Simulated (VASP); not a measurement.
## Ba2CaMoO6: cell size against the level of theory

Which functional gives the lattice of Ba2CaMoO6 as experiment finds it, and is a dearer one worth its cost? The levels: LDA, PBEsol, r2SCAN, r2SCAN + rVV10, BLYP + D3(BJ), optB88-vdW and PBEsol + D3(BJ). The start is a cell from a database of measured crystal structures.

Main program and level: VASP 6.6.1; LDA; plane waves and PAW (Ba_sv, Ca_sv, Mo_sv, O), in the first sound run; inputs show where later runs differ.

Experimental background.

For Ba2CaMoO6, cubic rock-salt-ordered double perovskite (solid-state synthesised powder, 300 K), “Low Temperature Structural Phase Transition in the Perovskite Ba2CaMoO6” (2020, arxiv:2011.00103) gives, by synchrotron X-ray and TOF neutron powder diffraction, Rietveld: lattice constant a (cubic cell a) 8.37823 ± 5e-06 Å.

## 1. Set-up

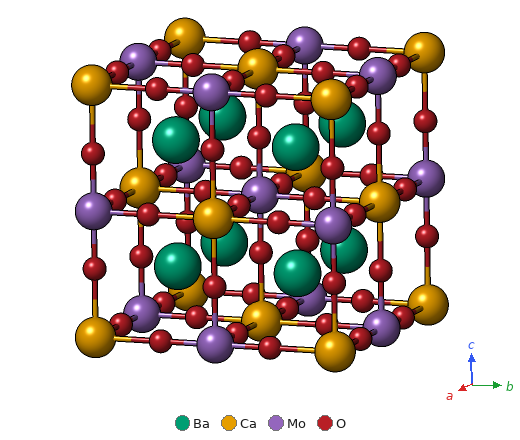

The cell as given, slightly off an axis (barium teal, calcium orange, molybdenum purple, oxygen red). This picture shows the conventional cell, with its axes. Some periodic images of atoms are drawn too.

## 2. Relaxation with LDA

Properties are meant for the cell that this level of theory prefers, so cell and atoms are relaxed first (ISIF = 3) until forces and stress are small; EDIFFG sets the threshold. LDA, the lowest rung, knows the local density alone.

INCAR

```
SYSTEM = Ba2CaMoO6
PREC = Accurate
ENCUT = 560
EDIFF = 1E-06
NELM = 100
ISMEAR = -1
SIGMA = 0.05
LREAL = .FALSE.
ALGO = Normal
GGA = CA
NBANDS = 50
LASPH = .TRUE.
LORBIT = 11
LWAVE = .FALSE.
LCHARG = .FALSE.
KPAR = 8
IBRION = 2
NSW = 60
ISIF = 3
EDIFFG = -0.01
```

POSCAR

```
Ba2CaMoO6
1.0
    0.0000000000      4.1900565000      4.1900565000
    4.1900565000      0.0000000000      4.1900565000
    4.1900565000      4.1900565000      0.0000000000
Ba Ca Mo O
2 1 1 6
Direct
    0.2500000000      0.2500000000      0.2500000000
    0.7500000000      0.7500000000      0.7500000000
    0.0000000000      0.0000000000      0.0000000000
    0.5000000000      0.5000000000      0.5000000000
    0.7281400000      0.2718600000      0.2718600000
    0.2718600000      0.7281400000      0.2718600000
    0.2718600000      0.7281400000      0.7281400000
    0.7281400000      0.2718600000      0.7281400000
    0.2718600000      0.2718600000      0.7281400000
    0.7281400000      0.7281400000      0.2718600000
```

KPOINTS

```
Automatic mesh
0
Gamma
4 4 4
0 0 0
```

Potentials, in the order of the species: Ba_sv, Ca_sv, Mo_sv and O (PBE family, release 64).

Launch:

```
$ mpirun -np 8 vasp_std
```

The log of the run:

```text
[banner, memory and clock lines left out]
running    8 mpi-ranks, on    1 nodes
 distrk:  each k-point on    1 cores,    8 groups
 distr:  one band on    1 cores,    1 groups

 POSCAR found type information on POSCAR BaCaMoO
 POSCAR found :  4 types and      10 ions
|                                                                             |
|           W    W    AA    RRRRR   N    N  II  N    N   GGGG   !!!           |
|           W    W   A  A   R    R  NN   N  II  NN   N  G    G  !!!           |
|           W    W  A    A  R    R  N N  N  II  N N  N  G       !!!           |
|           W WW W  AAAAAA  RRRRR   N  N N  II  N  N N  G  GGG   !            |
|           WW  WW  A    A  R   R   N   NN  II  N   NN  G    G                |
|           W    W  A    A  R    R  N    N  II  N    N   GGGG   !!!           |
|                                                                             |
|     For optimal performance we recommend to set                             |
|       NCORE = 2 up to number-of-cores-per-socket                            |
|     NCORE specifies how many cores store one orbital (NPAR=cpu/NCORE).      |
|     This setting can greatly improve the performance of VASP for DFT.       |
|     The default, NCORE=1 might be grossly inefficient on modern             |
|     multi-core architectures or massively parallel machines. Do your        |
|     Unfortunately you need to use the default for GW and RPA                |
|     calculations (for HF NCORE is supported but not extensively tested      |
|     yet).                                                                   |
|                                                                             |

|                                                                             |
|               ----> ADVICE to this user running VASP <----                  |
|                                                                             |
|     You enforced a specific xc type in the INCAR file but a different       |
|     [... a line on the potential file left out ...]
|     I HOPE YOU KNOW WHAT YOU ARE DOING!                                     |
|                                                                             |

 LDA part: xc-table for (Slater(with rela. corr.)+CA(PZ))
 , standard interpolation
 POSCAR, INCAR and KPOINTS ok, starting setup
 FFT: planning ... GRIDC
 FFT: planning ... GRID_SOFT
 FFT: planning ... GRID
 WAVECAR not read
 entering main loop
       N       E                     dE             d eps       ncg     rms          rms(c)
DAV:   1     0.750557157424E+03    0.75056E+03   -0.45212E+04   800   0.166E+03
DAV:   2    -0.415926697580E+02   -0.79215E+03   -0.76540E+03  1010   0.408E+02
DAV:   3    -0.954387116942E+02   -0.53846E+02   -0.53469E+02  1000   0.113E+02
DAV:   4    -0.975852779716E+02   -0.21466E+01   -0.21436E+01  1328   0.183E+01
DAV:   5    -0.976151602883E+02   -0.29882E-01   -0.29873E-01  1064   0.216E+00    0.582E+01
DAV:   6    -0.830748145086E+02    0.14540E+02   -0.95402E+01   860   0.454E+01    0.122E+01
DAV:   7    -0.820194398101E+02    0.10554E+01   -0.15860E+01   904   0.195E+01    0.131E+01
DAV:   8    -0.815981467722E+02    0.42129E+00   -0.16462E+00   952   0.655E+00    0.179E+00
DAV:   9    -0.815790165792E+02    0.19130E-01   -0.16300E-01  1176   0.170E+00    0.134E+00
DAV:  10    -0.815714286822E+02    0.75879E-02   -0.42990E-02  1000   0.116E+00    0.285E-01
DAV:  11    -0.815707863422E+02    0.64234E-03   -0.61889E-03   990   0.350E-01    0.922E-02
DAV:  12    -0.815707315644E+02    0.54778E-04   -0.62064E-04  1048   0.124E-01    0.338E-02
DAV:  13    -0.815707323294E+02   -0.76500E-06   -0.52033E-05  1032   0.372E-02    0.662E-03
DAV:  14    -0.815707320236E+02    0.30579E-06   -0.81784E-06   944   0.123E-02
   1 F= -.81570732E+02 E0= -.81570732E+02  d E =-.815707E+02
 curvature:   0.00 expect dE= 0.000E+00 dE for cont linesearch  0.000E+00
 trial: gam= 0.00000 g(F)=  0.177E-01 g(S)=  0.165E+00 ort = 0.000E+00 (trialstep = 0.100E+01)
 search vector abs. value=  0.183E+00
 bond charge predicted
       N       E                     dE             d eps       ncg     rms          rms(c)
DAV:   1    -0.830319132074E+02   -0.14612E+01   -0.42018E+01   880   0.394E+01    0.132E+01
DAV:   2    -0.817701259024E+02    0.12618E+01   -0.37120E+00   878   0.106E+01    0.254E+00
DAV:   3    -0.816338209487E+02    0.13630E+00   -0.48404E-01  1002   0.364E+00    0.109E+00
DAV:   4    -0.816155106308E+02    0.18310E-01   -0.10021E-01  1164   0.184E+00    0.127E+00
DAV:   5    -0.816142152525E+02    0.12954E-02   -0.18807E-02  1218   0.580E-01    0.598E-01
DAV:   6    -0.816154431470E+02   -0.12279E-02   -0.68726E-03  1126   0.404E-01    0.362E-01
DAV:   7    -0.816156968066E+02   -0.25366E-03   -0.12130E-03  1198   0.165E-01    0.326E-02
DAV:   8    -0.816157222480E+02   -0.25441E-04   -0.25247E-04  1248   0.543E-02    0.142E-02
DAV:   9    -0.816157185928E+02    0.36552E-05   -0.10514E-05  1000   0.172E-02    0.434E-03
DAV:  10    -0.816157183700E+02    0.22286E-06   -0.79909E-07   632   0.563E-03
   2 F= -.81615718E+02 E0= -.81615718E+02  d E =-.449863E-01
[...]
3 F= -.81632420E+02 E0= -.81632420E+02  d E =-.616875E-01
[...]
4 F= -.81632942E+02 E0= -.81632942E+02  d E =-.522774E-03
 trial-energy change:   -0.000523  1 .order   -0.000696   -0.040215    0.038822
 step:   0.4715(harm=  0.4745)  dis= 0.00964  next Energy=   -81.642562 (dE=-0.101E-01)
 bond charge predicted
       N       E                     dE             d eps       ncg     rms          rms(c)
DAV:   1    -0.816441964311E+02   -0.11253E-01   -0.31298E+00   800   0.797E+00    0.105E+00
DAV:   2    -0.816431851185E+02    0.10113E-02   -0.54882E-02   952   0.124E+00    0.860E-01
DAV:   3    -0.816426993647E+02    0.48575E-03   -0.43872E-03  1002   0.309E-01    0.389E-01
DAV:   4    -0.816426005240E+02    0.98841E-04   -0.14309E-03  1038   0.199E-01    0.233E-01
DAV:   5    -0.816425484446E+02    0.52079E-04   -0.42532E-04   980   0.101E-01    0.255E-02
DAV:   6    -0.816425420464E+02    0.63983E-05   -0.54801E-05  1008   0.384E-02    0.138E-02
DAV:   7    -0.816425412133E+02    0.83305E-06   -0.70505E-06   978   0.152E-02
   5 F= -.81642541E+02 E0= -.81642541E+02  d E =-.101217E-01
 curvature:  -0.29 expect dE=-0.181E-05 dE for cont linesearch -0.880E-08
 trial: gam=-0.00422 g(F)=  0.259E-07 g(S)=  0.618E-05 ort =-0.400E-04 (trialstep = 0.840E+00)
 search vector abs. value=  0.749E-05
 reached required accuracy - stopping structural energy minimisation
```

It took 35 s on 8 MPI ranks of Intel Xeon 6975P-C (Granite Rapids), shared host; peak memory 2.7 GiB; 4.5 min of CPU time.

Lines that name or quote the potential files are left out of all logs, and their timing lines are given in words.

Parts of OUTCAR (step 2):

```text
ion  position               nearest neighbor table
   1  0.250  0.250  0.250-   5 2.97   6 2.97   9 2.97   7 2.97   8 2.97   9 2.97   6 2.97   7 2.97
                            10 2.97   5 2.97   8 2.97  10 2.97   3 3.63   3 3.63   4 3.63   3 3.63
   2  0.750  0.750  0.750-   6 2.97   7 2.97   9 2.97   5 2.97   8 2.97   9 2.97   5 2.97   6 2.97
                            10 2.97   7 2.97   8 2.97  10 2.97   4 3.63   4 3.63   4 3.63   3 3.63
   3  0.000  0.000  0.000-   5 2.28   6 2.28   7 2.28   8 2.28   9 2.28  10 2.28   2 3.63   2 3.63
                             2 3.63   1 3.63   1 3.63   1 3.63   2 3.63   1 3.63
   4  0.500  0.500  0.500-   5 1.91   6 1.91   7 1.91   8 1.91   9 1.91  10 1.91   1 3.63   1 3.63
                             1 3.63   2 3.63   2 3.63   2 3.63   2 3.63   1 3.63
   5  0.728  0.272  0.272-   4 1.91   3 2.28   1 2.97   1 2.97   2 2.97   2 2.97
   6  0.272  0.728  0.272-   4 1.91   3 2.28   1 2.97   1 2.97   2 2.97   2 2.97
   7  0.272  0.728  0.728-   4 1.91   3 2.28   2 2.97   1 2.97   1 2.97   2 2.97
   8  0.728  0.272  0.728-   4 1.91   3 2.28   2 2.97   1 2.97   1 2.97   2 2.97
   9  0.272  0.272  0.728-   4 1.91   3 2.28   1 2.97   1 2.97   2 2.97   2 2.97
  10  0.728  0.728  0.272-   4 1.91   3 2.28   2 2.97   1 2.97   1 2.97   2 2.97

  LATTYP: Found a face centered cubic cell.
 ALAT       =     8.3801130000

 Subroutine GETGRP returns: Found 48 space group operations
 (whereof 48 operations were pure point group operations)

The static configuration has the point symmetry O_h .

 Found      8 irreducible k-points:

   k-points           NKPTS =      8   k-points in BZ     NKDIM =      8   number of bands    NBANDS=     50

   dimension x,y,z NGX =    48 NGY =   48 NGZ =   48
   dimension x,y,z NGXF=    96 NGYF=   96 NGZF=   96

   ENCUT  =  560.0 eV  41.16 Ry    6.42 a.u.  11.43 11.43 11.43*2*pi/ulx,y,z

   NELECT =      80.0000    total number of electrons

 k-points in reciprocal lattice and weights: Automatic mesh
   0.00000000  0.00000000  0.00000000       0.016
   0.25000000  0.00000000  0.00000000       0.125
   0.50000000  0.00000000  0.00000000       0.062
   0.25000000  0.25000000  0.00000000       0.094
   0.50000000  0.25000000  0.00000000       0.375
  -0.25000000  0.25000000  0.00000000       0.188
   0.50000000  0.50000000  0.00000000       0.047
  -0.25000000  0.50000000  0.25000000       0.094

 average (electrostatic) potential at core
       1 -34.3178       2 -34.3178       3 -42.1290       4 -79.0334       5 -70.1379
       6 -70.1379       7 -70.1379       8 -70.1379       9 -70.1379      10 -70.1379

 E-fermi :   3.8472

 k-point     1 :       0.0000    0.0000    0.0000
  band No.  band energies     occupation
    ...
     36       2.4768      2.00000
     37       2.4768      2.00000
     38       2.7750      2.00000
     39       2.7750      2.00000
     40       2.7750      2.00000
     41       5.2811      0.00000
     42       5.2811      0.00000
     43       5.2811      0.00000
     44       7.2815      0.00000
     45       7.2815      0.00000
    ...

 k-point     2 :       0.2500    0.0000    0.0000
  band No.  band energies     occupation
    ...
     36       2.1954      2.00000
     37       2.1954      2.00000
     38       2.5239      2.00000
     39       2.5239      2.00000
     40       2.6370      2.00000
     41       5.4370      0.00000
     42       5.5383      0.00000
     43       5.5383      0.00000
     44       8.0338      0.00000
     45       8.0338      0.00000
    ...

 k-point     3 :       0.5000    0.0000    0.0000
  band No.  band energies     occupation
    ...
     36       1.9649      2.00000
     37       1.9649      2.00000
     38       2.2579      2.00000
     39       2.2579      2.00000
     40       2.4457      2.00000
     41       5.6421      0.00000
     42       5.7369      0.00000
     43       5.7369      0.00000
     44       9.1396      0.00000
     45       9.1396      0.00000
    ...

  Total        0.0206685      0.0206685      0.0206685      0.0000000      0.0000000     -0.0000000
  in kB        0.2329437      0.2329437      0.2329437      0.0000000      0.0000000     -0.0000000
  external PRESSURE =       0.2329437 kB  Pullay stress =       0.0000000 kB

  energy-cutoff  :      560.00
  volume of cell :      142.16
      direct lattice vectors                 reciprocal lattice vectors
     0.000000000  4.142341270  4.142341270    -0.120704685  0.120704685  0.120704685
     4.142341270  0.000000000  4.142341270     0.120704685 -0.120704685  0.120704685
     4.142341270  4.142341270  0.000000000     0.120704685  0.120704685 -0.120704685

 POSITION                                       TOTAL-FORCE (eV/Angst)
 -----------------------------------------------------------------------------------
      2.07117      2.07117      2.07117        -0.000000     -0.000000      0.000000
      6.21351      6.21351      6.21351         0.000000      0.000000      0.000000
      0.00000      0.00000      0.00000        -0.000000      0.000000      0.000000
      4.14234      4.14234      4.14234        -0.000000      0.000000      0.000000
      2.23488      4.14234      4.14234        -0.000299      0.000000      0.000000
      4.14234      2.23488      4.14234        -0.000000     -0.000299      0.000000
      6.04980      4.14234      4.14234         0.000299      0.000000      0.000000
      4.14234      6.04980      4.14234        -0.000000      0.000299      0.000000
      4.14234      4.14234      2.23488        -0.000000      0.000000     -0.000299
      4.14234      4.14234      6.04980        -0.000000      0.000000      0.000299
 -----------------------------------------------------------------------------------
    total drift:                                0.000000      0.000000      0.000000

  FREE ENERGIE OF THE ION-ELECTRON SYSTEM (eV)
  ---------------------------------------------------
  free  energy   TOTEN  =       -81.6425412133 eV

  energy  without entropy=      -81.6425412131  energy(sigma->0) =      -81.64254121

 reached required accuracy - stopping structural energy minimisation

 total charge
# of ion       s       p       d       tot
------------------------------------------
    1        1.992   5.596   0.275   7.863
    2        1.992   5.596   0.275   7.863
    3        2.049   5.904   0.379   8.332
    4        2.432   6.442   3.605  12.479
    5        1.553   3.451   0.000   5.004
    6        1.553   3.451   0.000   5.004
    7        1.553   3.451   0.000   5.004
    8        1.553   3.451   0.000   5.004
    9        1.553   3.451   0.000   5.004
   10        1.553   3.451   0.000   5.004
--------------------------------------------------
tot         17.784  44.244   4.534  66.562

[... 3 further parts left out ...]
```

CONTCAR:

```
Ba2CaMoO6
   1.00000000000000
     0.0000000000000000    4.1423412703507632    4.1423412703507632
     4.1423412703507632    0.0000000000000000    4.1423412703507632
     4.1423412703507632    4.1423412703507632    0.0000000000000000
  Ba              Ca              Mo              O
     2     1     1     6
Direct
     0.2500000000000000    0.2500000000000000    0.2500000000000000
     0.7500000000000000    0.7500000000000000    0.7500000000000000
     0.0000000000000000    0.0000000000000000    0.0000000000000000
     0.5000000000000000    0.5000000000000000    0.5000000000000000
     0.7302389492906152    0.2697610507093847    0.2697610507093847
     0.2697610507093848    0.7302389492906152    0.2697610507093848
     0.2697610507093847    0.7302389492906152    0.7302389492906152
     0.7302389492906152    0.2697610507093848    0.7302389492906152
     0.2697610507093848    0.2697610507093848    0.7302389492906152
     0.7302389492906152    0.7302389492906152    0.2697610507093848
```

This run has no spin polarisation, although Mo can carry a moment. The gap is read on the k-mesh alone, so it is an upper bound where the band edges lie off the mesh. Harder data sets than Ba_sv exist (the GW ones), and pressures, volumes and forces can shift noticeably with them. The PAW data sets were made with PBE, though LDA sets exist; this is a small mismatch. The run keeps the 48 symmetry operations of its start, so it cannot find a distortion of lower symmetry.

Step by step:

```csv
step,energy less that of the first step (eV),largest force (eV/Å),pressure (GPa),volume (Å³)
1,0.0000,0.2476,-3.68,147.13
2,-0.0450,0.4227,3.02,140.05
3,-0.0617,0.3671,0.59,142.41
4,-0.0622,0.3507,-0.43,141.91
5,-0.0718,0.0003,0.02,142.16
```

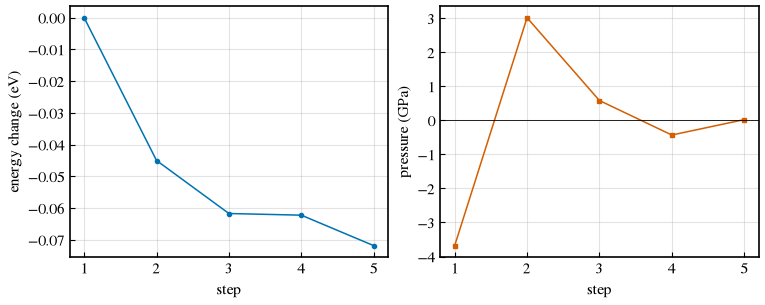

Energy and pressure along the relaxation.

```csv
"conventional cell, symmetrised",before,after,change
a (Å),8.380,8.285,-1.1 %
b (Å),8.380,8.285,-1.1 %
c (Å),8.380,8.285,-1.1 %
volume (Å³/atom),14.71,14.22,-3.4 %
```

The atoms that moved most (Å, as changes of fractional coordinates times the final cell):

```csv
atom,dx,dy,dz,length
O7,0.017,0.000,0.000,0.017
O8,0.000,0.017,0.000,0.017
O10,0.000,0.000,0.017,0.017
O5,-0.017,0.000,0.000,0.017
O9,0.000,0.000,-0.017,0.017
O6,0.000,-0.017,0.000,0.017
```

Final coordinates:

```xyz
10
Lattice="0.0000 4.1423 4.1423 4.1423 0.0000 4.1423 4.1423 4.1423 0.0000" Properties=species:S:1:pos:R:3 pbc="T T T"
Ba    2.0712    2.0712    2.0712
Ba    6.2135    6.2135    6.2135
Ca    0.0000    0.0000    0.0000
Mo    4.1423    4.1423    4.1423
O     2.2349    4.1423    4.1423
O     4.1423    2.2349    4.1423
O     6.0498    4.1423    4.1423
O     4.1423    6.0498    4.1423
O     4.1423    4.1423    2.2349
O     4.1423    4.1423    6.0498
```

Numbers from this step:

- electrons: 80
- bands: 50
- irreducible k-points: 8
- symmetry operations: 48
- free energy (TOTEN): -81.6425 eV
- Fermi energy: 3.847 eV
- pressure: 0.02329 GPa
- metallic: no
- valence top at k: 0, 0, 0
- conduction bottom at k: 0.5, 0.5, 0
- least direct gap at k: 0.5, 0.5, 0
- SCF cycles over all ionic steps: 48
- gap on the k-mesh: 2.118 eV
- least direct gap on the k-mesh: 2.199 eV

It ends with forces under 0.001 eV/Å and a pressure of 0.02 GPa. The volume lies -3.4 % from that of the database's start, which holds the thermal and zero-point expansion of its experiment. LDA is known to overbind. The conventional cell has a = 8.285 Å.

[end of part 1 of 3]

[Lines on the potential files, build, host, timing and source positions are cut from VASP's logs without a mark.]

[Logs are printed without paths, hosts, clocks, repeated set-up lines and the standing remarks that a program may print on its own settings, such as how far it seeks lower states.]

[Hosts, paths, dates, database ids (printed as entryN), source tags and the programs' standing remarks are cut or masked in the printed files.]

[A measured line is paired with the nearest computed mode of its activity, which favours agreement.]

[In band tables of VASP the shares of atoms and orbitals are scaled to a sum of 1 inside the atoms' spheres.]
